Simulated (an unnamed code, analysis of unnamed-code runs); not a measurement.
# V_S in Al2ZnS4 (Fd-3m), charge +2

How does the lattice of Al2ZnS4 (Fd-3m) respond to V_S at charge +2, and which states lie at the filling edge? The model is a cell of 56 host atoms with 1 S taken out.

Main program and level: unnamed code; plane-wave PAW DFT, PBEsol; relaxation and single points of a defect supercell at fixed charge in a uniform background.

## (1) Set-up

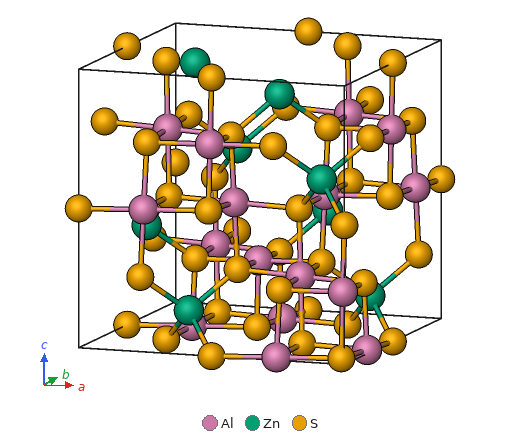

The starting structure, seen slightly off an axis (aluminium pink, zinc teal, sulfur orange). Bonds to atoms that aren't drawn are left out. Some periodic images of atoms are drawn too.

The cell holds 55 atoms: 16 Al, 8 Zn and 31 S. Cell: a = 9.974 Å, b = 9.974 Å, c = 9.974 Å, α = 90.0°, β = 90.0°, γ = 90.0°. It derives from Al2ZnS4 (space group Fd-3m). Nearest the centre at fractional (0.384, 0.616, 0.616): Zn18 at 2.32 Å, Al1 at 2.41 Å, Al12 at 2.41 Å, Al6 at 2.41 Å, S32 at 3.27 Å, S55 at 3.27 Å, S50 at 3.27 Å, S40 at 3.53 Å. The cell carries charge +2.

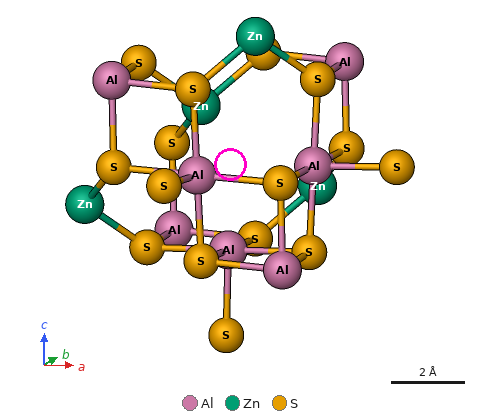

The atoms within 5 Å of the centre. A ring marks the centre wherever it is empty.

Known beforehand: the electronic dielectric constant, 6.54, and the static one, 11.03, from a response run on this crystal (DFPT, PBEsol) at that run's own cell.

The cell's shortest repeat is 10.0 Å.

## (2) Relaxation, PBEsol

Each atom starts 0.05 Å or so off its site in a random direction: a symmetric start keeps its symmetry, and would miss off-centre moves and Jahn–Teller distortions. Forces are taken at the zone centre alone. The cell holds 2 electrons fewer than the neutral one, with a uniform background that keeps it neutral on the whole.

qp2.relax_smeared/input.yaml

```yaml
crystal:
  lattice:
    - [9.97351626, 0.0, 0.0]
    - [0.0, 9.97351626, 0.0]
    - [0.0, 0.0, 9.97351626]
  atoms:
    - { symbol: Al, position: [0.375, 0.375, 0.625] }
    - { symbol: Al, position: [0.375, 0.875, 0.125] }
    - { symbol: Al, position: [0.875, 0.375, 0.125] }
    - { symbol: Al, position: [0.875, 0.875, 0.625] }
    - { symbol: Al, position: [0.375, 0.125, 0.875] }
    - { symbol: Al, position: [0.375, 0.625, 0.375] }
    - { symbol: Al, position: [0.875, 0.125, 0.375] }
    - { symbol: Al, position: [0.875, 0.625, 0.875] }
    - { symbol: Al, position: [0.125, 0.125, 0.625] }
    - { symbol: Al, position: [0.125, 0.625, 0.125] }
    - { symbol: Al, position: [0.625, 0.125, 0.125] }
    - { symbol: Al, position: [0.625, 0.625, 0.625] }
    - { symbol: Al, position: [0.125, 0.375, 0.875] }
    - { symbol: Al, position: [0.125, 0.875, 0.375] }
    - { symbol: Al, position: [0.625, 0.375, 0.375] }
    - { symbol: Al, position: [0.625, 0.875, 0.875] }
    - { symbol: Zn, position: [0.25, 0.25, 0.25] }
    - { symbol: Zn, position: [0.25, 0.75, 0.75] }
    - { symbol: Zn, position: [0.75, 0.25, 0.75] }
    - { symbol: Zn, position: [0.75, 0.75, 0.25] }
    - { symbol: Zn, position: [0.0, 0.0, 0.0] }
    - { symbol: Zn, position: [0.0, 0.5, 0.5] }
    - { symbol: Zn, position: [0.5, 0.0, 0.5] }
    - { symbol: Zn, position: [0.5, 0.5, 0.0] }
    - { symbol: S, position: [0.38407402, 0.11592598, 0.11592598] }
    - { symbol: S, position: [0.38407402, 0.61592598, 0.61592598] }
    - { symbol: S, position: [0.88407402, 0.11592598, 0.61592598] }
    - { symbol: S, position: [0.88407402, 0.61592598, 0.11592598] }
    - { symbol: S, position: [0.36592598, 0.36592598, 0.86592598] }
    - { symbol: S, position: [0.36592598, 0.86592598, 0.36592598] }
    - { symbol: S, position: [0.86592598, 0.36592598, 0.36592598] }
    - { symbol: S, position: [0.86592598, 0.86592598, 0.86592598] }
    - { symbol: S, position: [0.38407402, 0.38407402, 0.38407402] }
    - { symbol: S, position: [0.38407402, 0.88407402, 0.88407402] }
    - { symbol: S, position: [0.88407402, 0.38407402, 0.88407402] }
    - { symbol: S, position: [0.88407402, 0.88407402, 0.38407402] }
    - { symbol: S, position: [0.36592598, 0.13407402, 0.63407402] }
    - { symbol: S, position: [0.36592598, 0.63407402, 0.13407402] }
    - { symbol: S, position: [0.86592598, 0.13407402, 0.13407402] }
    - { symbol: S, position: [0.86592598, 0.63407402, 0.63407402] }
    - { symbol: S, position: [0.13407402, 0.36592598, 0.63407402] }
    - { symbol: S, position: [0.13407402, 0.86592598, 0.13407402] }
    - { symbol: S, position: [0.63407402, 0.36592598, 0.13407402] }
    - { symbol: S, position: [0.63407402, 0.86592598, 0.63407402] }
    - { symbol: S, position: [0.13407402, 0.13407402, 0.86592598] }
    - { symbol: S, position: [0.13407402, 0.63407402, 0.36592598] }
    - { symbol: S, position: [0.63407402, 0.13407402, 0.36592598] }
    - { symbol: S, position: [0.63407402, 0.63407402, 0.86592598] }
    - { symbol: S, position: [0.11592598, 0.38407402, 0.11592598] }
    - { symbol: S, position: [0.11592598, 0.88407402, 0.61592598] }
    - { symbol: S, position: [0.61592598, 0.38407402, 0.61592598] }
    - { symbol: S, position: [0.61592598, 0.88407402, 0.11592598] }
    - { symbol: S, position: [0.11592598, 0.11592598, 0.38407402] }
    - { symbol: S, position: [0.11592598, 0.61592598, 0.88407402] }
    - { symbol: S, position: [0.61592598, 0.11592598, 0.88407402] }
    - { symbol: S, position: [0.61592598, 0.61592598, 0.38407402] }
  supercell: [1, 1, 1]
  defects: [{ vacancy: 25 }]
total_charge: 2
basis:
  ecutwfc: 420
  xc_grid: 2
hamiltonian:
  xc: pbesol
  pseudopotentials: { kind: paw, paw: { folder: soft_1 }, xc_functional: pbe }
kpoints:
  mp_grid: { grid: [1, 1, 1] }
scf:
  occupations: { method: fermi_dirac, width: 0.01 }
  max_iter: 80
output:
  forces: true
  charged_corrections: { epsilon: 6.54, static_epsilon: 11.03 }
relax:
  f_tol: 0.01
  max_steps: 80
  random_displacement: { amplitude: 0.05, seed: 3480 }
checkpoint:
  write: "../qp2.relax_smeared.run"
  compress: false
  write_wavefunctions: true
  write_every: 100000
```

Launch:

```sh
$ dft run input.yaml --threads 4 --pin off --max-ram 11304MiB --backend cpu --events-out ev --progress --plain --runs-dir out
```

Numbers of over 12 decimals in the logs are rounded to 6 here.

Output:

```text
[... repeated set-up lines and file paths are left out, and long positions are rounded to six places ...]
Engine: dft, aarch64-unknown-linux-gnu
Pseudopotentials: kind: paw
Pseudopotential: Al, paw, valence charge 3, recommended cutoff 420 eV (normal), soft_1/Al.paw
Pseudopotential: Zn, paw, valence charge 12, recommended cutoff 420 eV (normal), soft_1/Zn.paw
Pseudopotential: S, paw, valence charge 6, recommended cutoff 420 eV (normal), soft_1/S.paw
Functional definition: PBEsol
  exchange = pbesol_x
  correlation = pbesol_c
Crystal: 55 atoms, lattice volume = 992.076 Å³
Basis set: ecut = 420 eV, 19381 PW (Γ), exchange–correlation on 144×144×144 points (8 copies of the dense FFT grid, shifted against one another)
Bands: 219, of which v1, the nominal top of the filled ones, is band 164 counted from 1 (163 counted from 0)
Symmetry: 1 space group operations
k-points: 1
Non-local potential: Al, projectors of the file, l = 0: 2, l = 1: 2, l = 2: 1
Non-local potential: Zn, projectors of the file, l = 0: 2, l = 1: 2, l = 2: 3, l = 3: 1
Non-local potential: S, projectors of the file, l = 0: 2, l = 1: 2, l = 2: 1
PAW form: soft (Blöchl's): semilocal exchange-correlation on the pseudo side does not see the compensation charge
PAW frozen core: Al, regenerated for the run's functional, and the local potential with it (the file was generated under x = pbe(κ = 0.804, μ = 0.219515), c = pbe(β = 0.066725))
PAW frozen core: Zn, regenerated for the run's functional, and the local potential with it (the file was generated under x = pbe(κ = 0.804, μ = 0.219515), c = pbe(β = 0.066725))
PAW frozen core: S, regenerated for the run's functional, and the local potential with it (the file was generated under x = pbe(κ = 0.804, μ = 0.219515), c = pbe(β = 0.066725))
PAW one-centre angular grid: Al, 110 points (default); XC on 64 Gauss nodes
PAW one-centre angular grid: Zn, 590 points (default); XC on 64 Gauss nodes
PAW one-centre angular grid: S, 110 points (default); XC on 64 Gauss nodes
Initial density: superposition of atomic densities (chi_scale 0.1, normalization cell, long waves kept (reshape's long-wave potential 0.14 eV rms))
Initial wavefunctions: pseudopotential atomic-orbital guess
Functional: x = pbesol(κ = 0.804, μ = 0.123457), c = pbesol(β = 0.046)
SCF iter   1: F=—  HF=-62148.909166 eV  |F-HF|=—  |Δ(HF+E_count)|=         —  Δρ=6.21e-2  dr2=2.98e1  ethr=3.10e-3  ⟨swp⟩=9.0  Hψ=1196  notcnv=0  defer=42
preconditioner: auto → Resta (q_TF=auto, 2.269 Å⁻¹)  ε∞=4.6  [insulator: Δε(μ)=1.593 eV  Ē_g=11.241 eV  σ=0.010 eV  W_gap=1.00  n_scr=178 (ndim 8)  ℏωp=21.4 eV  f_vac=0.000  D(μ)=0.00/eV (n_scr^D=0)  ε∞_Penn≈4.6]
SCF iter   2: F=—  HF=-62140.912844 eV  |F-HF|=—  |Δ(HF+E_count)|=    8.00e0  Δρ=2.06e-2  dr2=4.47e0  ethr=3.10e-3  ⟨swp⟩=3.0  Hψ=395  notcnv=0  defer=50
SCF iter   3: F=—  HF=-62139.459793 eV  |F-HF|=—  |Δ(HF+E_count)|=    1.45e0  Δρ=1.29e-2  dr2=1.48e0  ethr=1.36e-3  ⟨swp⟩=3.0  Hψ=402  notcnv=0  defer=46
SCF iter   4: F=—  HF=-62139.183294 eV  |F-HF|=—  |Δ(HF+E_count)|=   2.76e-1  Δρ=5.95e-3  dr2=1.96e-1  ethr=4.52e-4  ⟨swp⟩=3.0  Hψ=324  notcnv=0  defer=46
SCF iter   5: F=—  HF=-62139.197907 eV  |F-HF|=—  |Δ(HF+E_count)|=   1.46e-2  Δρ=1.37e-3  dr2=1.47e-2  ethr=5.96e-5  ⟨swp⟩=3.0  Hψ=396  notcnv=0  defer=46
SCF iter   6: F=—  HF=-62139.198062 eV  |F-HF|=—  |Δ(HF+E_count)|=   1.55e-4  Δρ=1.00e-3  dr2=5.95e-3  ethr=4.48e-6  ⟨swp⟩=3.0  Hψ=454  notcnv=0  defer=46
SCF iter   7: F=—  HF=-62139.196599 eV  |F-HF|=—  |Δ(HF+E_count)|=   1.46e-3  Δρ=3.66e-4  dr2=1.24e-3  ethr=1.81e-6  ⟨swp⟩=2.0  Hψ=394  notcnv=0  defer=46
SCF iter   8: F=—  HF=-62139.198485 eV  |F-HF|=—  |Δ(HF+E_count)|=   1.89e-3  Δρ=2.00e-4  dr2=2.64e-4  ethr=3.80e-7  ⟨swp⟩=2.0  Hψ=315  notcnv=0  defer=46
SCF iter   9: F=—  HF=-62139.198506 eV  |F-HF|=—  |Δ(HF+E_count)|=   2.08e-5  Δρ=7.87e-5  dr2=3.49e-5  ethr=8.06e-8  ⟨swp⟩=2.0  Hψ=293  notcnv=0  defer=46
SCF iter  10: F=—  HF=-62139.198509 eV  |F-HF|=—  |Δ(HF+E_count)|=   3.36e-6  Δρ=3.84e-5  dr2=8.32e-6  ethr=1.06e-8  ⟨swp⟩=2.0  Hψ=306  notcnv=0  defer=46
SCF iter  11: F=-62139.198507 eV  HF=-62139.198507 eV  |F-HF|=9.22e-8  |Δ(HF+E_count)|=   1.68e-6  Δρ=8.54e-6  dr2=6.66e-7  ethr=7.62e-10  ⟨swp⟩=5.0  Hψ=778  notcnv=0
SCF 1 converged in 11 iterations: F = -62139.198507 eV  dr2 = 6.66e-7
  greatest PAW one-centre occupation: 0.985 electrons in one spin orbital (limit 2), on the Zn atom at site 17 (counted from 0), in its partial waves of l = 2
relax step   1: F+E_penalty+E_count = -62139.19850728 eV  Δ(F+E_penalty+E_count) = +0.000e0 eV  max|allowed force component| = 2.350e0 eV/Å  Δτ_max = 0.0000 Å  (11 SCF iters, dr2 threshold 2.50e-6 eV, accepted)
[... the SCF cycles and remarks between the steps are left out from here to the last step ...]
relax step   2: F+E_penalty+E_count = -62140.88606108 eV  Δ(F+E_penalty+E_count) = -1.688e0 eV  max|allowed force component| = 8.809e-1 eV/Å  Δτ_max = 0.1948 Å  (6 SCF iters, dr2 threshold 1.00e-4 eV, accepted)
relax step   3: F+E_penalty+E_count = -62141.41571739 eV  Δ(F+E_penalty+E_count) = -5.297e-1 eV  max|allowed force component| = 4.160e-1 eV/Å  Δτ_max = 0.2000 Å  (7 SCF iters, dr2 threshold 4.85e-5 eV, accepted)
relax step   4: F+E_penalty+E_count = -62141.54182981 eV  Δ(F+E_penalty+E_count) = -1.261e-1 eV  max|allowed force component| = 1.214e-1 eV/Å  Δτ_max = 0.1923 Å  (7 SCF iters, dr2 threshold 2.43e-5 eV, accepted)
relax step   5: F+E_penalty+E_count = -62141.55923825 eV  Δ(F+E_penalty+E_count) = -1.741e-2 eV  max|allowed force component| = 2.916e-2 eV/Å  Δτ_max = 0.0961 Å  (7 SCF iters, dr2 threshold 1.25e-6 eV, accepted)
relax step   6: F+E_penalty+E_count = -62141.56059969 eV  Δ(F+E_penalty+E_count) = -1.361e-3 eV  max|allowed force component| = 1.213e-2 eV/Å  Δτ_max = 0.0155 Å  (7 SCF iters, accepted)
SCF iter   1: F=—  HF=-62141.559330 eV  |F-HF|=—  |Δ(HF+E_count)|=         —  Δρ=8.49e-5  dr2=5.31e-5  ethr=2.26e-7  ⟨swp⟩=5.0  Hψ=529  notcnv=0  defer=50
SCF iter   2: F=—  HF=-62141.560694 eV  |F-HF|=—  |Δ(HF+E_count)|=   1.36e-3  Δρ=4.55e-5  dr2=1.39e-5  ethr=1.62e-8  ⟨swp⟩=2.0  Hψ=322  notcnv=0  defer=50
SCF iter   3: F=—  HF=-62141.560691 eV  |F-HF|=—  |Δ(HF+E_count)|=   3.12e-6  Δρ=9.10e-6  dr2=6.14e-7  ethr=4.23e-9  ⟨swp⟩=2.0  Hψ=302  notcnv=0  defer=50
SCF iter   4: F=—  HF=-62141.560691 eV  |F-HF|=—  |Δ(HF+E_count)|=   5.74e-8  Δρ=6.88e-6  dr2=2.78e-7  ethr=3.05e-11  ⟨swp⟩=6.0  Hψ=857  notcnv=0
SCF iter   5: F=-62141.560691 eV  HF=-62141.560691 eV  |F-HF|=2.45e-8  |Δ(HF+E_count)|=   9.38e-8  Δρ=2.19e-6  dr2=4.03e-8  ethr=3.05e-11  ⟨swp⟩=3.0  Hψ=753  notcnv=0
SCF 7 converged in 5 iterations: F = -62141.560691 eV  dr2 = 4.03e-8
relax step   7: F+E_penalty+E_count = -62141.56069074 eV  Δ(F+E_penalty+E_count) = -9.105e-5 eV  max|allowed force component| = 1.571e-3 eV/Å  Δτ_max = 0.0020 Å  (5 SCF iters, accepted)
NSCF: frozen V_eff on 1 k-points
the band table was solved once a step of the walk had ended and its energy, with any forces and stress, was formed, with the checks that follow a solve (1128 applications of the Hamiltonian). They found nothing against the state; [...]
SCF converged after 5 iterations
Free energy (F): -62141.560691 eV
Harris-Foulkes:  -62141.560691 eV  (|F-HF|=2.45e-8)
Internal energy: -62141.560691 eV  (E = F + TS)
E sigma→0 (E₀):  -62141.560691 eV
Fermi energy:    7.023920 eV
--- Per-component energies (eV) ---
  E_band       = 228.252272
  E_kinetic    = 4873.132059
  E_local      = -22714.082840  (includes V_loc(G=0)·N_el)
  E_nonlocal   = 7777.712425
  E_hartree    = 8728.705815
  E_xc         = -3963.892058
  E_vxc        = -3461.677677  (∫ρ·V_xc dr)
  E_paw        = -40541.341616  (= ΣΔE_a)
  E_vpaw       = -3704.239875  (= ΣTr[D̂ρ^β])
  E_aug_tail   = -0.001952  (compensation charges beyond the density's cutoff)
  E_ewald      = -16310.398025
  E_core_change = 8.605502  (= ΣΔE_core)
  E_smearing   = -0.000000  (= −TS)
  E_closure    = 0.000000  (closes the sum)
  E_deformation_potential = 26.294454  (in the stress; not in F)
  Σ components = -62141.560691   (vs F -62141.560691, Δ=0.00e0)
--- Forces (eV/Å), atoms counted from 1 ---
  atom   1  Al    -0.00031164     0.00157268     0.00048363
  atom   2  Al     0.00018890    -0.00006660     0.00025767
  [... 3 atoms left out ...]
  atom   6  Al    -0.00056538     0.00103561     0.00063300
  [... 5 atoms left out ...]
  atom  12  Al    -0.00062393     0.00095156     0.00037007
  [... 5 atoms left out ...]
  atom  18  Zn     0.00015036     0.00034155     0.00025599
  [... 13 atoms left out ...]
  atom  32  S     -0.00013696    -0.00115196    -0.00059019
  [... 7 atoms left out ...]
  atom  40  S     -0.00024820    -0.00045931     0.00027749
  [... 2 atoms left out ...]
  atom  43  S     -0.00011726    -0.00048912    -0.00017559
  [... 3 atoms left out ...]
  atom  47  S      0.00044027     0.00031071     0.00001123
  [... 2 atoms left out ...]
  atom  50  S      0.00104173    -0.00080887    -0.00016073
  [... 4 atoms left out ...]
  atom  55  S      0.00075302     0.00014067    -0.00065746
  max |Σ_I F_I| component: 9.18e-5 eV/Å
--- Charged-cell corrections in eV (Makov–Payne, q = +2.000 e, ε = 11.030) ---
  F (periodic)     = -62141.560691  (uncorrected; the corrections below are reported, never added to it)
  E_corr1          = +0.742785  (monopole, q²α_M/2εL)
  F Makov-Payne    = -62140.817906  (F + E_corr1; no measured alignment; for a localised charge, not one spread in a band: unchecked)
  no potential alignment in this run, which stands beside a crystal: run the host's input off dft write-host-input, and read the two finished runs by dft place-levels (neither reads a slab, a wire or a sheet, whose cell leaves a vacuum)
--- Band table (eV) ---
  k-point 0: bands = ["-7.8577", "-7.1180", "-7.1179", "-7.1066", [... 211 left out ...] "13.2099", "13.2672", "13.2673", "13.3097"]
--- Relaxed structure (7 steps of the walk, 7 accepted, 0 SCFs on fresh bases) ---
  F+E_penalty+E_count = -62141.56069074 eV   max|allowed force component| = 1.571e-3 eV/Å
  atoms:
    - { symbol: Al, position: [0.376933, 0.342643, 0.623290] }
    - { symbol: Al, position: [0.375006, 0.878261, 0.126136] }
    [... 3 atoms left out ...]
    - { symbol: Al, position: [0.376935, 0.622706, 0.343235] }
    [... 5 atoms left out ...]
    - { symbol: Al, position: [0.656990, 0.622709, 0.623298] }
    [... 5 atoms left out ...]
    - { symbol: Zn, position: [0.210538, 0.789100, 0.789679] }
    [... 13 atoms left out ...]
    - { symbol: S, position: [0.382128, 0.389776, 0.390353] }
    [... 7 atoms left out ...]
    - { symbol: S, position: [0.140308, 0.366513, 0.634588] }
    [... 2 atoms left out ...]
    - { symbol: S, position: [0.633147, 0.859357, 0.634590] }
    [... 3 atoms left out ...]
    - { symbol: S, position: [0.633133, 0.634003, 0.859930] }
    [... 2 atoms left out ...]
    - { symbol: S, position: [0.609865, 0.389775, 0.618110] }
    [... 4 atoms left out ...]
    - { symbol: S, position: [0.609872, 0.617527, 0.390361] }
```

Wall time 38 s (4 threads of Arm Neoverse V2, shared host); peak memory 1 GiB.

Step by step:

| step | energy less that of the first step (eV) | largest force component (eV/Å) |
| --- | --- | --- |
| 1 | 0.0000 | 2.3505 |
| 2 | -1.6876 | 0.8809 |
| 3 | -2.2172 | 0.4160 |
| 4 | -2.3433 | 0.1214 |
| 5 | -2.3607 | 0.0292 |
| 6 | -2.3621 | 0.0121 |
| 7 | -2.3622 | 0.0016 |

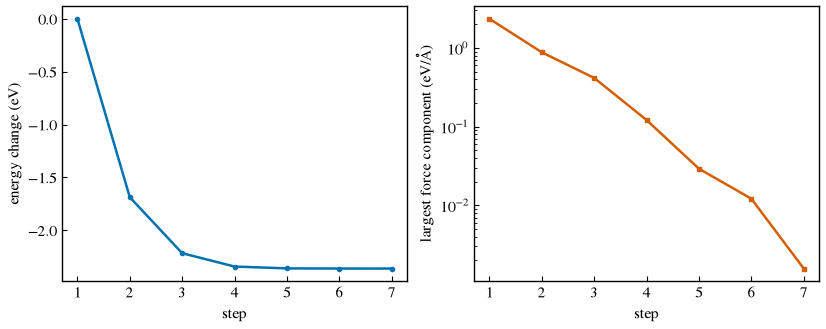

Energy and largest force along the relaxation.

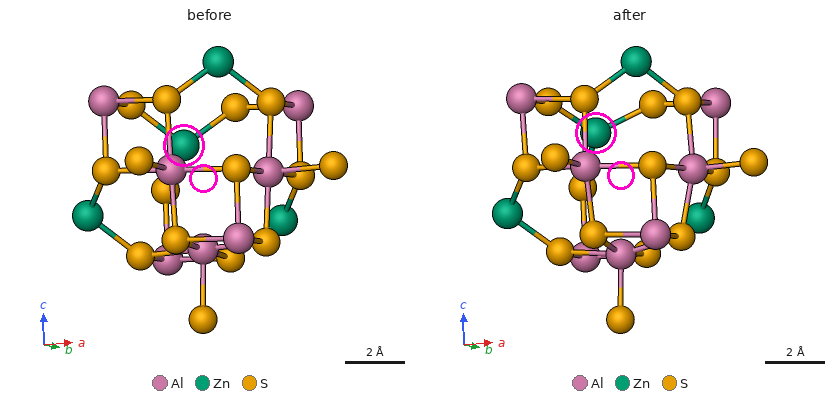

Before and after: the atoms that start within 5 Å of the centre. Zn18, which moves most, is ringed if it is among them. A ring with no atom in it marks the empty centre.

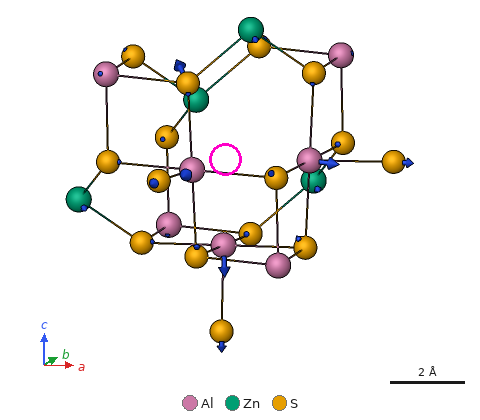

Displacements in the relaxation from the typed sites near the centre, exaggerated, the mean shift taken out; the longest in the cell stands for 0.68 Å. A ring marks the centre wherever it is empty.

The atoms that moved most (Å, from the sites as typed, ahead of the random displacement, the mean shift of all atoms taken out):

| atom | dx | dy | dz | length |
| --- | --- | --- | --- | --- |
| Zn18 | -0.393 | 0.393 | 0.393 | 0.680 |
| Al1 | 0.020 | -0.320 | -0.020 | 0.321 |
| Al6 | 0.020 | -0.020 | -0.320 | 0.321 |
| Al12 | 0.320 | -0.020 | -0.020 | 0.321 |
| S36 | 0.002 | -0.172 | -0.002 | 0.172 |
| S37 | 0.002 | -0.002 | -0.172 | 0.172 |
| S39 | 0.172 | -0.002 | -0.002 | 0.172 |
| Zn23 | 0.057 | -0.065 | -0.057 | 0.104 |

The largest force component ends at 0.0016 eV/Å, within the tolerance of 0.01 eV/Å. The energy fell by 2.36 eV, counted from the randomly displaced start.

Neighbours of the ideal centre at the end:

| atom | distance (Å) |
| --- | --- |
| Al6 | 2.721 |
| Al12 | 2.724 |
| Al1 | 2.728 |
| Zn18 | 2.997 |
| S55 | 3.183 |
| S32 | 3.186 |
| S50 | 3.187 |
| S29 | 3.477 |
| S43 | 3.479 |
| S45 | 3.479 |
| S47 | 3.482 |
| S40 | 3.483 |
| S28 | 3.485 |

(Part 1 of 2 ends here.)

[Logs are printed without paths, hosts, clocks, repeated set-up lines and the standing remarks that a program may print on its own settings, such as how far it seeks lower states.]

[Hosts, paths, dates, database ids (printed as entryN), source tags and the programs' standing remarks are cut or masked in the printed files.]

[A defect's name tells the site on which it was built; relaxed atoms can leave that site.]

[For some hosts the program warned that the k-mesh of the response run may be too coarse for force constants and the static dielectric constant; such warnings are not shown here.]
